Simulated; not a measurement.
# Ta2Se (P4/nmm): relaxation for a chemical potential

Wanted: Ta2Se (P4/nmm) at rest, in the settings of the defect cells.

Calculated with an electronic-structure code; plane-wave PAW DFT, r2SCAN; relaxation of a reference phase for chemical potentials; PAW set soft_1.

### 1. Starting point

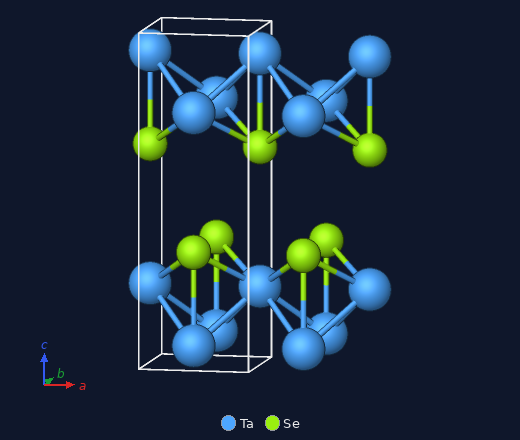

Start, viewed slightly off an axis; tantalum blue, selenium green. 2×1×1 cells are drawn. Some periodic images of atoms are drawn too.

### 2. Reference phase

Lattice and positions are set free, within the symmetry that the program keeps.

Input file r2scan/input.yaml:

```yaml
crystal:
  lattice:
    - [3.3825885, 0.0, 0.0]
    - [0.0, 3.3825885, 0.0]
    - [0.0, 0.0, 10.2373418]
  atoms:
    - { symbol: Ta, position: [0.5, 0.0, 0.76683424] }
    - { symbol: Ta, position: [0.0, 0.5, 0.23316576] }
    - { symbol: Ta, position: [0.0, 0.5, 0.92565909] }
    - { symbol: Ta, position: [0.5, 0.0, 0.07434091] }
    - { symbol: Se, position: [0.0, 0.5, 0.64780571] }
    - { symbol: Se, position: [0.5, 0.0, 0.35219429] }
basis:
  ecutwfc: 500
  xc_grid: 2
hamiltonian:
  xc: r2scan
  pseudopotentials: { kind: paw, paw: { folder: soft_1 } }
kpoints:
  mp_grid: { grid: [11, 11, 4] }
scf:
  occupations: { method: fermi_dirac, width: 0.05 }
  max_iter: 150
output:
  forces: true
  stress: true
relax:
  f_tol: 0.01
  max_steps: 60
  cell: {}
checkpoint:
  write: "../r2scan.run"
  compress: false
  write_wavefunctions: false
  write_every: 100000
```

Command:

```bash
> dft run input.yaml --threads 4 --pin off --max-ram 6594MiB --backend cpu --events-out ev --progress --plain --runs-dir out
```

Numbers of over 12 decimals in the logs are rounded to 6 here.

Log:

```text
[... repeated set-up lines and file paths are left out, and long positions are rounded to six places ...]
Engine: dft, aarch64-unknown-linux-gnu
Pseudopotentials: kind: paw
Pseudopotential: Ta, paw, valence charge 13, recommended cutoff 500 eV (meta_gga), soft_1/Ta.paw
Pseudopotential: Se, paw, valence charge 16, recommended cutoff 500 eV (meta_gga), soft_1/Se.paw
Functional definition: r2SCAN
  parameter k0 = 0.174
  parameter k1 = 0.065
  parameter a1 = 4.9479
  exchange = r2scan_x(k0 = k0, k1 = k1, a1 = a1)
  correlation = r2scan_c
Crystal: 6 atoms, lattice volume = 117.135 Å³
Basis set: ecut = 500 eV, 2997 PW (Γ), exchange–correlation on 50×50×150 points (8 copies of the dense FFT grid, shifted against one another)
Bands: 51, of which v1, the nominal top of the filled ones, is band 42 counted from 1 (41 counted from 0)
Symmetry: 16 space group operations
Space group: P4/nmm (ITA 129), of the structure as read, at distance tolerance 4.9e-5 Å
k-points: 63 of 484
Non-local potential: Ta, projectors of the file, l = 0: 3, l = 1: 2, l = 2: 2, l = 3: 1
Non-local potential: Se, projectors of the file, l = 0: 2, l = 1: 2, l = 2: 3, l = 3: 1
PAW form: soft (Blöchl's): semilocal exchange-correlation on the pseudo side does not see the compensation charge
PAW frozen core: Ta, regenerated for the run's functional (the file was generated under x = pbe(κ = 0.804, μ = 0.219515), c = pbe(β = 0.066725))
PAW frozen core: Se, regenerated for the run's functional (the file was generated under x = pbe(κ = 0.804, μ = 0.219515), c = pbe(β = 0.066725))
PAW one-centre angular grid: Ta, 590 points (default); XC on 160 Gauss nodes
PAW one-centre angular grid: Se, 590 points (default); XC on 160 Gauss nodes
Initial density: superposition of atomic densities (chi_scale 0.1, normalization cell, long waves of neutral atoms (reshape's long-wave potential 2.87 eV rms, cloud 2.90 Å wide))
Initial wavefunctions: pseudopotential atomic-orbital guess
Functional: x = r2scan, c = r2scan; τ floored in thin density (d = 2e-4 eV/Å³)
SCF iter   1: F=—  HF=-50763.667111 eV  |F-HF|=—  |Δ(HF+E_count)|=         —  Δρ=1.40e-1  dr2=3.16e2  dr2_τ=2.05e0  ethr=3.10e-3  ⟨swp⟩=7.3  Hψ=12026  notcnv=0  defer=2
preconditioner: auto → LDOS  [metal: Δε(μ)=0.003 eV  Ē_g=6.495 eV  σ=0.050 eV  W_gap=0.02  n_scr=28 (ndim 8)  ℏωp=19.4 eV  f_vac=0.014  D(μ)=3.87/eV (n_scr^D=26)  β→1.0]
SCF iter   2: F=—  HF=-50744.414733 eV  |F-HF|=—  |Δ(HF+E_count)|=    1.93e1  Δρ=8.78e-2  dr2=3.12e1  dr2_τ=2.51e0  ethr=3.10e-3  ⟨swp⟩=6.5  Hψ=10576  notcnv=0  defer=53
SCF iter   3: F=—  HF=-50740.247605 eV  |F-HF|=—  |Δ(HF+E_count)|=    4.17e0  Δρ=2.59e-2  dr2=1.77e0  dr2_τ=1.93e-1  ethr=3.10e-3  ⟨swp⟩=5.5  Hψ=8983  notcnv=0  defer=80
SCF iter   4: F=—  HF=-50740.125125 eV  |F-HF|=—  |Δ(HF+E_count)|=   1.22e-1  Δρ=7.39e-3  dr2=1.14e-1  dr2_τ=2.58e-3  ethr=2.11e-3  ⟨swp⟩=3.7  Hψ=5455  notcnv=0  defer=83
SCF iter   5: F=—  HF=-50740.141634 eV  |F-HF|=—  |Δ(HF+E_count)|=   1.65e-2  Δρ=3.29e-3  dr2=3.25e-2  dr2_τ=4.30e-3  ethr=1.36e-4  ⟨swp⟩=3.3  Hψ=5403  notcnv=0  defer=82
SCF iter   6: F=—  HF=-50740.137841 eV  |F-HF|=—  |Δ(HF+E_count)|=   3.79e-3  Δρ=7.87e-4  dr2=1.15e-3  dr2_τ=5.98e-5  ethr=3.87e-5  ⟨swp⟩=2.0  Hψ=4799  notcnv=0  defer=83
SCF iter   7: F=—  HF=-50740.138415 eV  |F-HF|=—  |Δ(HF+E_count)|=   5.74e-4  Δρ=2.09e-4  dr2=1.03e-4  dr2_τ=3.26e-6  ethr=1.36e-6  ⟨swp⟩=2.0  Hψ=3999  notcnv=0  defer=83
SCF iter   8: F=—  HF=-50740.138436 eV  |F-HF|=—  |Δ(HF+E_count)|=   2.11e-5  Δρ=5.17e-5  dr2=2.95e-6  dr2_τ=2.68e-7  ethr=1.23e-7  ⟨swp⟩=2.0  Hψ=5538  notcnv=0  defer=83
SCF iter   9: F=—  HF=-50740.138440 eV  |F-HF|=—  |Δ(HF+E_count)|=   3.98e-6  Δρ=1.58e-5  dr2=3.30e-7  dr2_τ=1.53e-8  ethr=3.52e-9  ⟨swp⟩=2.0  Hψ=5652  notcnv=0  defer=83
SCF iter  10: F=-50740.138441 eV  HF=-50740.138441 eV  |F-HF|=7.29e-9  |Δ(HF+E_count)|=   1.32e-7  Δρ=4.47e-6  dr2=2.80e-8  dr2_τ=4.48e-9  ethr=1.19e-10  ⟨swp⟩=5.0  Hψ=11865  notcnv=0
SCF 1 converged in 10 iterations: F = -50740.138441 eV  dr2 = 2.80e-8
  greatest PAW one-centre occupation: 1.000 electrons in one spin orbital (limit 2), on the Se atom at site 5 (counted from 0), in its partial waves of l = 2
relax step   1: F+E_penalty+E_count = -50740.13844060 eV  Δ(F+E_penalty+E_count) = +0.000e0 eV  max|allowed force component| = 2.740e-2 eV/Å  Δτ_max = 0.0000 Å  P = -0.493 GPa  Ω = 117.135 Å³  (10 SCF iters, dr2 threshold 1.00e-7 eV, accepted)
[... the SCF cycles and remarks between the steps are left out from here to the last step ...]
relax step   2: F+E_penalty+E_count = -50740.13249956 eV  Δ(F+E_penalty+E_count) = +5.941e-3 eV  max|allowed force component| = 1.394e-1 eV/Å  Δτ_max = 0.0062 Å  P = +1.544 GPa  Ω = 115.988 Å³  energy of the carried Pulay correction = +1.869e-4 eV  (6 SCF iters, dr2 threshold 6.00e-7 eV, rejected (line search))
relax step   3: F+E_penalty+E_count = -50740.13976777 eV  Δ(F+E_penalty+E_count) = -1.327e-3 eV  max|allowed force component| = 6.708e-3 eV/Å  Δτ_max = 0.0071 Å  P = -0.003 GPa  Ω = 117.058 Å³  energy of the carried Pulay correction = +1.247e-5 eV  (10 SCF iters, accepted)
relax step   4: F+E_penalty+E_count = -50740.13977933 eV  Δ(F+E_penalty+E_count) = -1.155e-5 eV  max|allowed force component| = 3.392e-3 eV/Å  Δτ_max = 0.0038 Å  P = +0.012 GPa  Ω = 117.167 Å³  energy of the carried Pulay correction = -5.216e-6 eV  (7 SCF iters, dr2 threshold 7.88e-9 eV, accepted)
Basis set: ecut = 500 eV, 2965 PW (Γ), exchange–correlation on 50×50×160 points (8 copies of the dense FFT grid, shifted against one another)
Initial wavefunctions: pseudopotential atomic-orbital guess (no wavefunctions were taken with the density)
iter 1 solved again at ethr=2.74e-8 eV; its pass at ethr=3.10e-3 eV (dr2=2.30e-5 eV) is discarded
SCF iter   1: F=—  HF=-50740.139765 eV  |F-HF|=—  |Δ(HF+E_count)|=         —  Δρ=4.86e-5  dr2=5.62e-8  dr2_τ=6.75e-8  ethr=2.74e-8  ⟨swp⟩=4.3  Hψ=22657  notcnv=0
SCF iter   2: F=—  HF=-50740.139791 eV  |F-HF|=—  |Δ(HF+E_count)|=   2.62e-5  Δρ=1.17e-6  dr2=2.09e-9  dr2_τ=8.59e-11  ethr=6.69e-11  ⟨swp⟩=3.0  Hψ=6244  notcnv=0
SCF iter   3: F=—  HF=-50740.139791 eV  |F-HF|=—  |Δ(HF+E_count)|=  1.16e-10  Δρ=3.71e-7  dr2=3.45e-10  dr2_τ=2.48e-11  ethr=2.49e-12  ⟨swp⟩=2.0  Hψ=4796  notcnv=0
SCF iter   4: F=—  HF=-50740.139791 eV  |F-HF|=—  |Δ(HF+E_count)|=  4.37e-11  Δρ=1.40e-7  dr2=8.07e-11  dr2_τ=6.38e-12  ethr=1.00e-12  ⟨swp⟩=5.0  Hψ=12331  notcnv=0
SCF iter   5: F=-50740.139791 eV  HF=-50740.139791 eV  |F-HF|=2.18e-11  |Δ(HF+E_count)|=  7.28e-12  Δρ=4.38e-8  dr2=3.67e-12  dr2_τ=2.11e-13  ethr=1.00e-12  ⟨swp⟩=4.0  Hψ=9616  notcnv=0
SCF 5 converged in 5 iterations: F = -50740.139791 eV  dr2 = 3.67e-12
relax step   5: F+E_penalty+E_count = -50740.13979136 eV  Δ(F+E_penalty+E_count) = -1.203e-5 eV  max|allowed force component| = 3.530e-3 eV/Å  Δτ_max = 0.0000 Å  P = +0.012 GPa  Ω = 117.167 Å³  stress off target by 2.26e-2 GPa  SCF on the basis re-selected at this cell (its energy is not comparable with the rows above)  (5 SCF iters)
basis re-selected at this cell: Δ(F+E_penalty+E_count) = -1.203e-5 eV, ΔP = -0.000 GPa vs the last step (what re-selecting the basis moved, of the pressure what is left beyond the Pulay correction that the steps carried, after the strain that the cell walked [...]
SCF converged after 5 iterations
Free energy (F): -50740.139791 eV
Harris-Foulkes:  -50740.139791 eV  (|F-HF|=2.18e-11)
Internal energy: -50740.109136 eV  (E = F + TS)
E sigma→0 (E₀):  -50740.124464 eV
Entropy (-TS):   -0.030656 eV (-5.109 meV/atom)
Fermi energy:    15.725633 eV
--- Per-component energies (eV) ---
  E_band       = -1254.518307
  E_kinetic    = 1803.001437
  E_local      = -7830.915389  (includes V_loc(G=0)·N_el)
  E_nonlocal   = -750.393041
  E_hartree    = 3758.164583
  E_xc         = -1385.768748
  E_vxc        = -1236.595193  (∫ρ·V_xc dr)
  E_paw        = -37614.884710  (= ΣΔE_a)
  E_vpaw       = -817.536638  (= ΣTr[D̂ρ^β])
  E_aug_tail   = 0.000210  (compensation charges beyond the density's cutoff)
  E_vtau       = 61.591134  (kinetic-family band-sum trace: ∫τ·v_τ [+ j·A + Jᵃ·Aᵃ] dr)
  E_ewald      = -8712.757806
  E_core_change = -6.555671  (= ΣΔE_core)
  E_smearing   = -0.030656  (= −TS)
  E_closure    = -0.000000  (closes the sum)
  Σ components = -50740.139791   (vs F -50740.139791, Δ=0.00e0)
--- Forces (eV/Å), atoms counted from 1 ---
  atom   1  Ta     0.00000000     0.00000000     0.00085393
  atom   2  Ta     0.00000000     0.00000000    -0.00085393
  atom   3  Ta     0.00000000     0.00000000     0.00140406
  atom   4  Ta     0.00000000     0.00000000    -0.00140406
  atom   5  Se     0.00000000     0.00000000    -0.00353044
  atom   6  Se     0.00000000     0.00000000     0.00353044
  max |Σ_I F_I| component: 0.00e0 eV/Å
--- Stress (GPa, compression-positive) ---
        0.006700       0.000000       0.000000
        0.000000       0.006700       0.000000
        0.000000       0.000000       0.022633
  P = ⅓ Tr σ = 0.0120 GPa (0.120 kbar)
--- Relaxed structure (4 steps of the walk, 3 accepted, 1 SCFs on fresh bases) ---
  F+E_penalty+E_count = -50740.13979136 eV   max|allowed force component| = 3.530e-3 eV/Å   (the final SCF, on the basis selected at the relaxed cell)
  cell:  # Å, volume = 117.1669 Å³
    - [3.375227, 0, 0.0]
    - [0, 3.375227, 0.0]
    - [0.0, 0.0, 10.284872]
  atoms:
    - { symbol: Ta, position: [0.5, 0, 0.767525] }
    - { symbol: Ta, position: [0, 0.5, 0.232475] }
    - { symbol: Ta, position: [0, 0.5, 0.925749] }
    - { symbol: Ta, position: [0.5, 0, 0.074251] }
    - { symbol: Se, position: [0, 0.5, 0.648868] }
    - { symbol: Se, position: [0.5, 0, 0.351132] }
```

It took 62 s on 4 threads of Arm Neoverse V1, shared host; peak memory 0.76 GiB.

Step by step:

```
step  energy less that of the first step (eV)  largest force component (eV/Å)  pressure (GPa)  volume (Å³)
   1                                   0.0000                          0.0274           -0.49       117.13
   2                                   0.0059                          0.1394            1.54       115.99
   3                                  -0.0013                          0.0067            0.00       117.06
   4                                  -0.0013                          0.0034            0.01       117.17
  5*                                  -0.0013                          0.0035            0.01       117.17
```

Relaxation steps marked * repeat the geometry before them on a plane-wave basis chosen anew for their cell, so energy and pressure can jump there. Relaxation step 2 was tried and not accepted.

The run keeps the 16 symmetry operations that it works with, so distortions that break them were not tested.

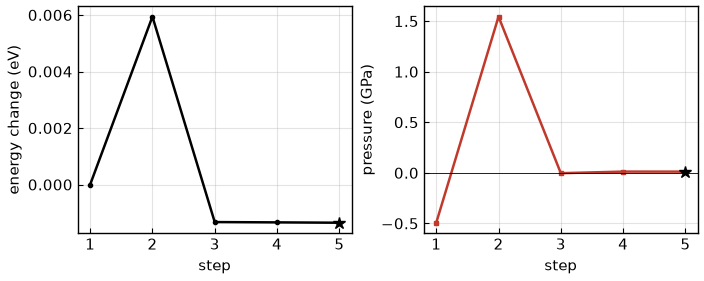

Energy and pressure along the relaxation. Stars mark steps on a basis chosen anew.

```
conventional cell, symmetrised  before   after  change
                         a (Å)   3.383   3.375  -0.2 %
                         b (Å)   3.383   3.375  -0.2 %
                         c (Å)  10.237  10.285  +0.5 %
              volume (Å³/atom)   19.52   19.53  +0.0 %
```

The atoms that moved most (Å, as changes of fractional coordinates times the final cell):

```
atom     dx     dy      dz  length
 Se5  0.000  0.000   0.011   0.011
 Se6  0.000  0.000  -0.011   0.011
 Ta2  0.000  0.000  -0.007   0.007
 Ta1  0.000  0.000   0.007   0.007
```

Final coordinates:

```
Ta Se
1.0
     3.37523    0.00000    0.00000
     0.00000    3.37523    0.00000
     0.00000    0.00000   10.28487
Ta Se
4 2
Direct
  0.50000 0.00000 0.76752
  0.00000 0.50000 0.23248
  0.00000 0.50000 0.92575
  0.50000 0.00000 0.07425
  0.00000 0.50000 0.64887
  0.50000 0.00000 0.35113
```

This step gave:

- energy per atom on the program's zero: -8456.6874 eV

The relaxation ends with a largest force component of 0.0035 eV/Å and a pressure of 0.01 GPa.

### 3. What came out

```
formation energy from Ta (bcc) and Se (trigonal (grey) selenium) : -0.527 eV/atom
volume per atom, start and end                                   : 19.52 and 19.53 Å³
cell vectors at the end, lengths                                 : 3.375, 3.375, 10.285 Å
```

In words: The cell grew by 0.0 % in volume. From the first step to the last the energy fell by 0.001 eV, across changes of basis, and the largest move was 0.011 Å (Se5 and 1 other atom alike). The energy per atom is on the program's own zero and has a meaning only in differences between runs alike.

[Logs are printed without paths, hosts, clocks, repeated set-up lines and the standing remarks that a program may print on its own settings, such as how far it seeks lower states.]

[Elemental Th, Pa, Ac and Ra were run at their measured lattice, without relaxation.]

[Hosts, paths, dates, database ids (printed as entryN), source tags and the programs' standing remarks are cut or masked in the printed files.]
